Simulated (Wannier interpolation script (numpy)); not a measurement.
# Spin Hall conductivity of NbH by two programs

NbH (space group I4/mmm, No. 139); a = 3.214 Å and c = 3.969 Å. The same cell went through two programs with PBE and spin–orbit coupling: the unnamed code with PAW potentials and a cutoff of 420 eV, Quantum ESPRESSO with norm-conserving potentials and 762 eV; the first has Fermi–Dirac smearing of 0.05 eV, the second Gaussian smearing of 0.14 eV. Both sets of Wannier functions (6 × 6 × 6 k-points) were summed by one script, so the plot compares the states and their Wannier functions, not the sum. The component σ^z_xy gives the flow along x of spin along z when the field points along y; the unit is (ħ/e) S/cm, and numbers given in ħ/2e are twice as large. Here x lies along a and z along c.

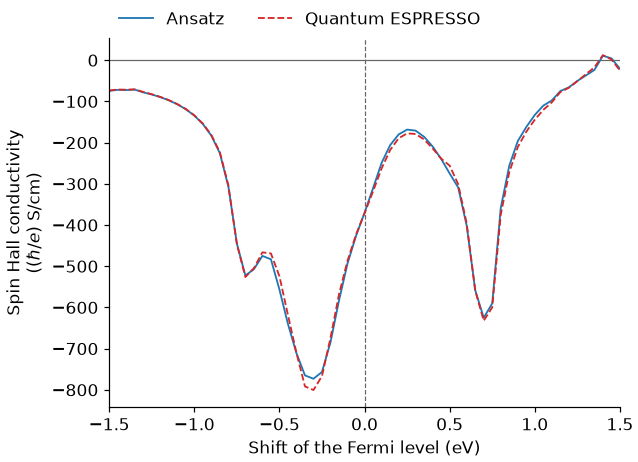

At the Fermi level the spin Hall conductivity σ^z_xy is −370 with the unnamed code and −371 (ħ/e) S/cm with Quantum ESPRESSO. Over the range shown the curves lie at most 32 (ħ/e) S/cm apart, at −0.50 eV, or 4 % of the largest value. The sum holds the intrinsic contribution only, without scattering. The structure is taken as given: this run doesn't tell whether it is the form that the compound takes at room conditions.

Unless a measurement is named, the values are calculated.

Measured cost of this study's runs, whether or not they are used above (PBE, spin-orbit, NbH, 2 atoms), on shared hosts:

| program | run | k-mesh | cutoff | hardware | wall time |
| --- | --- | --- | --- | --- | --- |
| Wannier interpolation script | sums over meshes up to 102×102×102 | 6×6×6 | 420 eV | 2 threads of Arm Neoverse V2 | 63 s |
| Quantum ESPRESSO's pw.x | SCF | 9×9×9 | 761.9 eV | 2 MPI ranks of Arm Neoverse V2 | 25 s |
| Quantum ESPRESSO's pw.x | states at fixed density | 6×6×6 | 761.9 eV | 2 MPI ranks of Arm Neoverse V2 | 2 min |
| Wannier interpolation script | sums over meshes up to 102×102×102 | 6×6×6 | 761.9 eV | 2 threads of Arm Neoverse V2 | 52 s |

Each time is that of one step. Some steps read the files of earlier runs, which need not all be listed here.
